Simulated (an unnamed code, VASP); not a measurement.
## MoSe2 in two plane-wave programs

Aim: how closely do two programs agree when they are given the same cell, functional and k mesh?

Calculated with the unnamed code; plane waves, with VASP 6.6.1 beside it; band structure at PBE and G0W0 gap at PBE.

The database entry behind the starting cell has ideal inner coordinates that were not refined, so it need not match the best structure at ambient conditions.

## Step 1: The structure

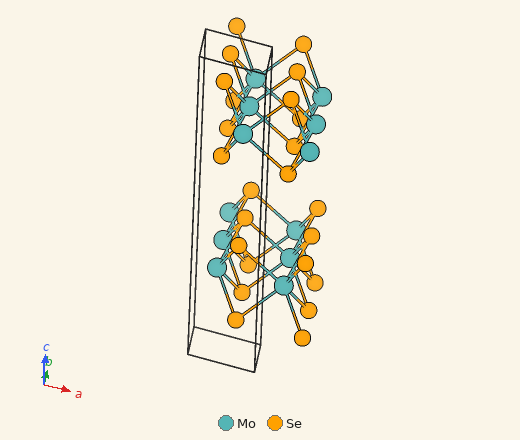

Start, viewed slightly off an axis; molybdenum teal, selenium orange. 2×3×1 cells are drawn.

## Step 2: VASP: band structure, PBE

The same path points are solved in both programs, so levels can be compared one by one.

Lines of VASP's logs that name or quote its potential files are left out.

Contents of INCAR:

```
SYSTEM = MoSe2
PREC = Accurate
ENCUT = 370
EDIFF = 1E-08
NELM = 100
ISMEAR = 0
SIGMA = 0.01
LREAL = .FALSE.
ALGO = Normal
GGA = PE
NBANDS = 32
LASPH = .TRUE.
LORBIT = 11
LWAVE = .TRUE.
LCHARG = .FALSE.
KPAR = 8
```

Contents of POSCAR:

```
MoSe2
1.0
    3.2880000000      0.0000000000      0.0000000000
   -1.6440000000      2.8474915276      0.0000000000
    0.0000000000      0.0000000000     12.9000000000
Mo Se
2 4
Direct
    0.3333333333      0.6666666667      0.2500000000
    0.6666666667      0.3333333333      0.7500000000
    0.3333333333      0.6666666667      0.6250000000
    0.6666666667      0.3333333333      0.1250000000
    0.3333333333      0.6666666667      0.8750000000
    0.6666666667      0.3333333333      0.3750000000
```

Contents of KPOINTS:

```
Automatic mesh
0
Gamma
6 6 2
0 0 0
```

Contents of KPOINTS_OPT:

```
Line mode
12
Line-mode
Reciprocal
  0.00000000   0.00000000   0.00000000 GAMMA
  0.50000000   0.00000000   0.00000000 M

  0.50000000   0.00000000   0.00000000 M
  0.33333333   0.33333333   0.00000000 K

  0.33333333   0.33333333   0.00000000 K
  0.00000000   0.00000000   0.00000000 GAMMA

  0.00000000   0.00000000   0.00000000 GAMMA
  0.00000000   0.00000000   0.50000000 A

  0.00000000   0.00000000   0.50000000 A
  0.50000000   0.00000000   0.50000000 L

  0.50000000   0.00000000   0.50000000 L
  0.33333333   0.33333333   0.50000000 H

  0.33333333   0.33333333   0.50000000 H
  0.00000000   0.00000000   0.50000000 A

  0.50000000   0.00000000   0.50000000 L
  0.50000000   0.00000000   0.00000000 M

  0.33333333   0.33333333   0.00000000 K
  0.33333333   0.33333333   0.50000000 H
```

The projector-augmented-wave data sets are Mo_sv_GW and Se_GW (PBE family, release 64).

Command:

```console
$ mpirun -np 8 vasp_std
```

Numbers of over 12 decimals in the logs are rounded to 6 here.

What it wrote:

```text
[banner, memory and clock lines left out]
running    8 mpi-ranks, on    1 nodes
 distrk:  each k-point on    1 cores,    8 groups
 distr:  one band on    1 cores,    1 groups

 POSCAR found type information on POSCAR MoSe
 POSCAR found :  2 types and       6 ions
|                                                                             |
|           W    W    AA    RRRRR   N    N  II  N    N   GGGG   !!!           |
|           W    W   A  A   R    R  NN   N  II  NN   N  G    G  !!!           |
|           W    W  A    A  R    R  N N  N  II  N N  N  G       !!!           |
|           W WW W  AAAAAA  RRRRR   N  N N  II  N  N N  G  GGG   !            |
|           WW  WW  A    A  R   R   N   NN  II  N   NN  G    G                |
|           W    W  A    A  R    R  N    N  II  N    N   GGGG   !!!           |
|                                                                             |
|     For optimal performance we recommend to set                             |
|       NCORE = 2 up to number-of-cores-per-socket                            |
|     NCORE specifies how many cores store one orbital (NPAR=cpu/NCORE).      |
|     This setting can greatly improve the performance of VASP for DFT.       |
|     The default, NCORE=1 might be grossly inefficient on modern             |
|     multi-core architectures or massively parallel machines. Do your        |
|     Unfortunately you need to use the default for GW and RPA                |
|     calculations (for HF NCORE is supported but not extensively tested      |
|     yet).                                                                   |
|                                                                             |

 LDA part: xc-table for (Slater+PW92), standard interpolation
 POSCAR, INCAR and KPOINTS ok, starting setup
 FFT: planning ... GRIDC
 FFT: planning ... GRID_SOFT
 FFT: planning ... GRID
 WAVECAR not read
 entering main loop
       N       E                     dE             d eps       ncg     rms          rms(c)
DAV:   1     0.377631196420E+03    0.37763E+03   -0.24168E+04  1040   0.120E+03
DAV:   2    -0.123053295790E+02   -0.38994E+03   -0.38118E+03  1360   0.493E+02
DAV:   3    -0.450856445170E+02   -0.32780E+02   -0.32524E+02  1248   0.127E+02
DAV:   4    -0.466333480929E+02   -0.15477E+01   -0.15422E+01  1408   0.311E+01
DAV:   5    -0.466979363698E+02   -0.64588E-01   -0.64459E-01  1408   0.534E+00    0.134E+01
DAV:   6    -0.427530098875E+02    0.39449E+01   -0.42134E+01  1536   0.430E+01    0.685E+00
DAV:   7    -0.413407347669E+02    0.14123E+01   -0.97862E+00  1584   0.212E+01    0.356E+00
DAV:   8    -0.412923474182E+02    0.48387E-01   -0.65181E-01  1264   0.484E+00    0.766E-01
DAV:   9    -0.412969712401E+02   -0.46238E-02   -0.65899E-02  1488   0.138E+00    0.354E-01
DAV:  10    -0.412957008871E+02    0.12704E-02   -0.91622E-03  1576   0.863E-01    0.114E-01
DAV:  11    -0.412956705133E+02    0.30374E-04   -0.10718E-03  1432   0.229E-01    0.402E-02
DAV:  12    -0.412956760994E+02   -0.55861E-05   -0.22772E-04  1136   0.759E-02    0.133E-02
DAV:  13    -0.412956798656E+02   -0.37662E-05   -0.65923E-05  1512   0.444E-02    0.897E-03
DAV:  14    -0.412956796819E+02    0.18368E-06   -0.11030E-05  1448   0.230E-02    0.148E-03
DAV:  15    -0.412956800662E+02   -0.38429E-06   -0.11035E-06  1168   0.525E-03    0.603E-04
DAV:  16    -0.412956801008E+02   -0.34581E-07   -0.14560E-07  1232   0.203E-03    0.208E-04
DAV:  17    -0.412956801713E+02   -0.70479E-07   -0.20198E-08   904   0.848E-04    0.126E-04
DAV:  18    -0.412956801394E+02    0.31844E-07   -0.24226E-09   768   0.463E-04    0.651E-05
DAV:  19    -0.412956801473E+02   -0.79126E-08   -0.66408E-10   784   0.231E-04
   1 F= -.41295680E+02 E0= -.41295680E+02  d E =0.000000E+00
 Start KPOINTS_OPT (optional k-point list driver)
k-point batch [1-14\108]
       N       E                     dE             ncg
DAV:   1    -0.134114883788E+04   -0.13389E+05     1064
DAV:   2    -0.688380986553E+04   -0.55427E+04     1336
DAV:   3    -0.735867178189E+04   -0.47486E+03     1264
DAV:   4    -0.738366271517E+04   -0.24991E+02     1416
DAV:   5    -0.738477208307E+04   -0.11094E+01     1504
DAV:   6    -0.738483106822E+04   -0.58985E-01     1488
DAV:   7    -0.738483773158E+04   -0.66634E-02     1456
DAV:   8    -0.738483858081E+04   -0.84922E-03     1480
DAV:   9    -0.738483868035E+04   -0.99541E-04     1232
DAV:  10    -0.738483869147E+04   -0.11117E-04     1272
DAV:  11    -0.738483869281E+04   -0.13445E-05      952
DAV:  12    -0.738483869299E+04   -0.17464E-06      792
DAV:  13    -0.738483869301E+04   -0.22422E-07      776
DAV:  14    -0.738483869301E+04   -0.36644E-08      784
[...]
k-point batch [99-108\108]
       N       E                     dE             ncg
DAV:   1     0.548858694609E+04   -0.19536E+05      744
DAV:   2     0.178161752552E+04   -0.37070E+04      952
DAV:   3     0.147909736342E+04   -0.30252E+03      864
DAV:   4     0.146137584523E+04   -0.17722E+02     1000
DAV:   5     0.146052675158E+04   -0.84909E+00     1008
DAV:   6     0.146046768588E+04   -0.59066E-01     1072
DAV:   7     0.146046350435E+04   -0.41815E-02      928
DAV:   8     0.146046305812E+04   -0.44623E-03     1064
DAV:   9     0.146046302624E+04   -0.31881E-04      848
DAV:  10     0.146046302348E+04   -0.27618E-05      840
DAV:  11     0.146046302329E+04   -0.19102E-06      536
DAV:  12     0.146046302327E+04   -0.16175E-07      560
DAV:  13     0.146046302327E+04   -0.12187E-08      520
 writing wavefunctions
```

From OUTCAR (step 2):

```text
ion  position               nearest neighbor table
   1  0.333  0.667  0.250-   4 2.49   6 2.49   4 2.49   6 2.49   4 2.49   6 2.49
   2  0.667  0.333  0.750-   3 2.49   5 2.49   3 2.49   5 2.49   3 2.49   5 2.49
   3  0.333  0.667  0.625-   2 2.49   2 2.49   2 2.49
   4  0.667  0.333  0.125-   1 2.49   1 2.49   1 2.49
   5  0.333  0.667  0.875-   2 2.49   2 2.49   2 2.49
   6  0.667  0.333  0.375-   1 2.49   1 2.49   1 2.49

  LATTYP: Found a hexagonal cell.
 ALAT       =     3.2880000000
 C/A-ratio  =     3.9233576642

 Subroutine GETGRP returns: Found 24 space group operations
 (whereof 12 operations were pure point group operations)

The static configuration has the point symmetry D_3d.
 The point group associated with its full space group is D_6h.

 Found     14 irreducible k-points:

   k-points           NKPTS =     14   k-points in BZ     NKDIM =     14   number of bands    NBANDS=     32

   dimension x,y,z NGX =    24 NGY =   24 NGZ =   84
   dimension x,y,z NGXF=    48 NGYF=   48 NGZF=  168

   ENCUT  =  370.0 eV  27.19 Ry    5.21 a.u.   5.16  5.16 20.23*2*pi/ulx,y,z

   NELECT =      52.0000    total number of electrons

 k-points in reciprocal lattice and weights: Automatic mesh
   0.00000000  0.00000000  0.00000000       0.014
   0.16666667  0.00000000  0.00000000       0.083
   0.33333333  0.00000000  0.00000000       0.083
   0.50000000 -0.00000000  0.00000000       0.042
   0.16666667  0.16666667  0.00000000       0.083
   0.33333333  0.16666667  0.00000000       0.167
   0.33333333  0.33333333  0.00000000       0.028
   0.00000000  0.00000000  0.50000000       0.014
   0.16666667  0.00000000  0.50000000       0.083
[...]
0.33333333  0.16666667  0.50000000       0.167
   0.33333333  0.33333333  0.50000000       0.028

 average (electrostatic) potential at core
       1-100.6189       2-100.6189       3 -52.0898       4 -52.0898       5 -52.0898
       6 -52.0898

 E-fermi :   6.7613

 k-point     1 :       0.0000    0.0000    0.0000
  band No.  band energies     occupation
    ...
     22       4.7088      2.00000
     23       4.7088      2.00000
     24       5.4607      2.00000
     25       5.6685      2.00000
     26       6.5468      2.00000
     27       8.9511      0.00000
     28       8.9514      0.00000
     29       9.0018      0.00000
     30       9.0039      0.00000
     31       9.2563      0.00000
    ...

 k-point     2 :       0.1667    0.0000    0.0000
  band No.  band energies     occupation
    ...
     22       4.1752      2.00000
     23       4.7367      2.00000
     24       5.4305      2.00000
     25       5.7041      2.00000
     26       5.8625      2.00000
     27       8.1426      0.00000
     28       8.3959      0.00000
     29       8.6859      0.00000
     30       8.7258      0.00000
     31       8.7547      0.00000
    ...

 k-point     3 :       0.3333    0.0000    0.0000
  band No.  band energies     occupation
    ...
     22       4.7594      2.00000
     23       4.7610      2.00000
     24       4.8712      2.00000
     25       4.8724      2.00000
     26       5.0897      2.00000
     27       7.8212      0.00000
     28       8.0215      0.00000
     29       8.1824      0.00000
     30       8.5455      0.00000
     31       8.8529      0.00000
    ...

  Total        4.6522158      4.6522158      8.8661682      0.0000000     -0.0000000      0.0000000
  in kB       61.7143954     61.7143954    117.6149664      0.0000000     -0.0000000      0.0000000
  external PRESSURE =      80.3479191 kB  Pullay stress =       0.0000000 kB

  energy-cutoff  :      370.00
  volume of cell :      120.78
      direct lattice vectors                 reciprocal lattice vectors
     3.288000000  0.000000000  0.000000000     0.304136253  0.175593148  0.000000000
    -1.644000000  2.847491528  0.000000000     0.000000000  0.351186295  0.000000000
     0.000000000  0.000000000 12.900000000     0.000000000  0.000000000  0.077519380

 POSITION                                       TOTAL-FORCE (eV/Angst)
 -----------------------------------------------------------------------------------
     -0.00000      1.89833      3.22500        -0.000000     -0.000000      0.000000
      1.64400      0.94916      9.67500         0.000000      0.000000      0.000000
     -0.00000      1.89833      8.06250        -0.000000      0.000000     -1.147369
      1.64400      0.94916      1.61250        -0.000000     -0.000000     -1.147369
     -0.00000      1.89833     11.28750        -0.000000      0.000000      1.147369
      1.64400      0.94916      4.83750        -0.000000     -0.000000      1.147369
 -----------------------------------------------------------------------------------
    total drift:                               -0.000000      0.000000     -0.000000

  FREE ENERGIE OF THE ION-ELECTRON SYSTEM (eV)
  ---------------------------------------------------
  free  energy   TOTEN  =       -41.2956801473 eV

  energy  without entropy=      -41.2956801473  energy(sigma->0) =      -41.29568015

 total charge
# of ion       s       p       d       f       tot
--------------------------------------------------
    1        2.105   6.030   3.117   0.023  11.275
    2        2.105   6.030   3.117   0.023  11.275
    3        1.469   2.315   0.071   0.000   3.855
    4        1.469   2.315   0.071   0.000   3.855
    5        1.469   2.315   0.071   0.000   3.855
    6        1.469   2.315   0.071   0.000   3.855
--------------------------------------------------
tot         10.086  21.319   6.518   0.047  37.970

[... 3 further parts left out ...]
```

The run ends at a pressure of 8.03 GPa, with forces up to 1.1 eV/Å.

## Step 3: unnamed code: band structure, PBE

The unnamed code runs on its default PAW (the set named soft_2) files.

The same cell, functional, mesh and smearing now go to the unnamed code, which takes its cutoff from its data sets.

Contents of input.yaml:

```yaml
crystal:
  lattice:
    - [3.288, 0.0, 0.0]
    - [-1.644, 2.8474915276, 0.0]
    - [0.0, 0.0, 12.9]
  atoms:
    - { symbol: Mo, position: [0.3333333333, 0.6666666667, 0.25] }
    - { symbol: Mo, position: [0.6666666667, 0.3333333333, 0.75] }
    - { symbol: Se, position: [0.3333333333, 0.6666666667, 0.625] }
    - { symbol: Se, position: [0.6666666667, 0.3333333333, 0.125] }
    - { symbol: Se, position: [0.3333333333, 0.6666666667, 0.875] }
    - { symbol: Se, position: [0.6666666667, 0.3333333333, 0.375] }
hamiltonian:
  xc: pbe
  pseudopotentials: { kind: paw }
kpoints:
  mp_grid: { grid: [6, 6, 2] }
  band_path:
    path:
      - [0.0, 0.0, 0.0]
      - [0.13636, 0.0, 0.0]
      - [0.31818, 0.0, 0.0]
      - [0.5, 0.0, 0.0]
      - [0.4697, 0.06061, 0.0]
      - [0.40909, 0.18182, 0.0]
      - [0.34848, 0.30303, 0.0]
      - [0.30303, 0.30303, 0.0]
      - [0.18182, 0.18182, 0.0]
      - [0.06061, 0.06061, 0.0]
      - [0.0, 0.0, 0.0]
      - [0.0, 0.0, 0.18182]
      - [0.0, 0.0, 0.36364]
      - [0.0, 0.0, 0.5]
      - [0.13636, 0.0, 0.5]
      - [0.31818, 0.0, 0.5]
      - [0.5, 0.0, 0.5]
      - [0.4697, 0.06061, 0.5]
      - [0.40909, 0.18182, 0.5]
      - [0.34848, 0.30303, 0.5]
      - [0.30303, 0.30303, 0.5]
      - [0.18182, 0.18182, 0.5]
      - [0.06061, 0.06061, 0.5]
      - [0.5, 0.0, 0.5]
      - [0.5, 0.0, 0.31818]
      - [0.5, 0.0, 0.13636]
      - [0.5, 0.0, 0.0]
      - [0.33333, 0.33333, 0.13636]
      - [0.33333, 0.33333, 0.31818]
      - [0.33333, 0.33333, 0.5]
    npoints: 1
scf:
  occupations: { method: gaussian, width: 0.01 }
  n_extra_bands: 9
output:
  forces: true
  stress: true
  eigenvalues: true
  write_density: true
  write_potential: true
  elf: true
  volumetric_format: npy
```

Command:

```console
$ dft run input.yaml --threads 4 --pin off --max-ram 9216MiB --backend cpu --events-out ev --progress --plain --runs-dir out
```

What it wrote:

```text
scf.n_extra_bands = 9 over 46 filled bands (N_el = 92.0): the run solves 55 bands
Engine: dft, aarch64-unknown-linux-gnu
Pseudopotentials: kind: paw
Pseudopotential: Mo, paw, valence charge 14, recommended cutoff 420 eV (normal), Mo.paw
Pseudopotential: Se, paw, valence charge 16, recommended cutoff 420 eV (normal), Se.paw
Functional definition: PBE
  parameter kappa = 0.804
  parameter beta = 0.066725
  exchange = pbe_x(kappa = kappa, mu = beta*pi^2/3)
  correlation = pbe_c(beta = beta)
Crystal: 6 atoms, lattice volume = 120.777 Å³
Basis set: ecut = 420 eV, 2395 PW (Γ), exchange–correlation on 48×48×180 points (8 copies of the dense FFT grid, shifted against one another)
Bands: 55, of which v1, the nominal top of the filled ones, is band 46 counted from 1 (45 counted from 0)
Symmetry: 24 space group operations
Space group: P63/mmc (ITA 194), of the structure as read, at distance tolerance 4.9e-5 Å
k-points: 14 of 72
Non-local potential: Mo, projectors of the file, l = 0: 3, l = 1: 2, l = 2: 2, l = 3: 1
Non-local potential: Se, projectors of the file, l = 0: 2, l = 1: 2, l = 2: 3, l = 3: 1
PAW form: soft (Blöchl's): semilocal exchange-correlation on the pseudo side does not see the compensation charge
PAW one-centre angular grid: Mo, 590 points (default); XC on 64 Gauss nodes
PAW one-centre angular grid: Se, 590 points (default); XC on 64 Gauss nodes
Initial density: superposition of atomic densities (neutral atoms: chi_scale 0, normalization atom), corrected by the library's trained network
Initial wavefunctions: pseudopotential atomic-orbital guess
Functional: x = pbe(κ = 0.804, μ = 0.219515), c = pbe(β = 0.066725)
SCF iter   1: F=—  HF=-31792.205758 eV  |F-HF|=—  |Δ(HF+E_count)|=         —  Δρ=4.87e-3  dr2=7.61e-3  ethr=1.77e-3  ⟨swp⟩=6.5  Hψ=2691  notcnv=0
preconditioner: auto → Resta (q_TF=auto, 2.607 Å⁻¹)  ε∞=6.8  [insulator: Δε(μ)=0.895 eV  Ē_g=8.424 eV  σ=0.010 eV  W_gap=1.00  n_scr=40 (ndim 8)  ℏωp=20.3 eV  f_vac=0.059  D(μ)=0.00/eV (n_scr^D=0)  ε∞_Penn≈6.8]
SCF iter   2: F=—  HF=-31792.214751 eV  |F-HF|=—  |Δ(HF+E_count)|=   8.99e-3  Δρ=2.81e-3  dr2=2.37e-3  ethr=8.28e-6  ⟨swp⟩=2.1  Hψ=1308  notcnv=0  defer=16
SCF iter   3: F=—  HF=-31792.218826 eV  |F-HF|=—  |Δ(HF+E_count)|=   4.07e-3  Δρ=9.22e-4  dr2=1.56e-3  ethr=2.58e-6  ⟨swp⟩=2.1  Hψ=1208  notcnv=0  defer=16
SCF iter   4: F=—  HF=-31792.218824 eV  |F-HF|=—  |Δ(HF+E_count)|=   1.73e-6  Δρ=1.09e-4  dr2=8.89e-6  ethr=1.69e-6  ⟨swp⟩=2.2  Hψ=1094  notcnv=0  defer=16
SCF iter   5: F=—  HF=-31792.218817 eV  |F-HF|=—  |Δ(HF+E_count)|=   7.56e-6  Δρ=3.19e-5  dr2=1.55e-6  ethr=9.67e-9  ⟨swp⟩=2.0  Hψ=1334  notcnv=0  defer=16
SCF iter   6: F=—  HF=-31792.218818 eV  |F-HF|=—  |Δ(HF+E_count)|=   1.01e-6  Δρ=9.98e-6  dr2=3.29e-7  ethr=1.69e-9  ⟨swp⟩=2.0  Hψ=981  notcnv=0  defer=16
SCF iter   7: F=-31792.218818 eV  HF=-31792.218818 eV  |F-HF|=2.05e-8  |Δ(HF+E_count)|=   1.01e-7  Δρ=3.97e-6  dr2=3.63e-8  ethr=1.09e-10  ⟨swp⟩=12.9  Hψ=5357  notcnv=0
SCF 1 converged in 7 iterations: F = -31792.218818 eV  dr2 = 3.63e-8
  greatest PAW one-centre occupation: 1.000 electrons in one spin orbital (limit 2), on the Se atom at site 5 (counted from 0), in its partial waves of l = 2
NSCF: frozen V_eff on 30 k-points
SCF converged after 7 iterations
Free energy (F): -31792.218818 eV
Harris-Foulkes:  -31792.218818 eV  (|F-HF|=2.05e-8)
Internal energy: -31792.218818 eV  (E = F + TS)
E sigma→0 (E₀):  -31792.218818 eV
Fermi energy:    13.030211 eV
--- Per-component energies (eV) ---
  E_band       = -1628.648966
  E_kinetic    = 1365.639891
  E_local      = -12145.303957  (includes V_loc(G=0)·N_el)
  E_nonlocal   = -2095.751596
  E_hartree    = 5758.058929
  E_xc         = -788.293542
  E_vxc        = -856.828411  (∫ρ·V_xc dr)
  E_paw        = -14048.199840  (= ΣΔE_a)
  E_vpaw       = 587.484509  (= ΣTr[D̂ρ^β])
  E_aug_tail   = -0.002290  (compensation charges beyond the density's cutoff)
  E_ewald      = -9838.366413
  E_smearing   = -0.000000  (= −TS)
  E_closure    = 0.000000  (closes the sum)
  Σ components = -31792.218818   (vs F -31792.218818, Δ=0.00e0)
--- Forces (eV/Å), atoms counted from 1 ---
  atom   1  Mo    -0.00000000    -0.00000000    -0.00000000
  atom   2  Mo     0.00000000     0.00000000     0.00000000
  atom   3  Se    -0.00000000     0.00000000    -1.10841561
  atom   4  Se    -0.00000000    -0.00000000    -1.10841561
  atom   5  Se    -0.00000000     0.00000000     1.10841561
  atom   6  Se    -0.00000000    -0.00000000     1.10841561
  max |Σ_I F_I| component: 2.22e-16 eV/Å
--- Stress (GPa, compression-positive) ---
        6.215419       0.000000       0.000000
        0.000000       6.215419       0.000000
        0.000000       0.000000      11.661220
  P = ⅓ Tr σ = 8.0307 GPa (80.307 kbar)
--- Band table (eV; the first three rows and the last of 14) ---
  k-point 0: bands = [... 42 lower, 10.7567, 11.5052, 11.7086, 12.5863, 14.9949, 14.9949, 15.0456, 15.0456, ... 5 higher]
  k-point 1: bands = [... 42 lower, 10.7373, 10.7373, 12.3905, 12.3905, 15.0123, 15.0123, 15.0123, 15.0123, ... 5 higher]
  k-point 2: bands = [... 42 lower, 10.7810, 11.4746, 11.7416, 11.9035, 14.1867, 14.4440, 14.7269, 14.7677, ... 5 higher]
  k-point 13: bands = [... 42 lower, 9.9790, 9.9790, 12.0029, 12.0029, 13.4761, 13.4761, 14.7969, 14.7969, ... 5 higher]
```

It took 3 s on 4 threads of Arm Neoverse V1, shared host; peak memory 0.48 GiB.

The column dr2 measures how far the density is from self-consistency, as an energy; F and HF (Harris–Foulkes) agree once it is small.

[end of part 1 of 2]

[Lines on the potential files, build, host, timing and source positions are cut from VASP's logs without a mark.]

[Logs are printed without paths, hosts, clocks, repeated set-up lines and the standing remarks that a program may print on its own settings, such as how far it seeks lower states.]

[Hosts, paths, dates, database ids (printed as entryN), source tags and the programs' standing remarks are cut or masked in the printed files.]
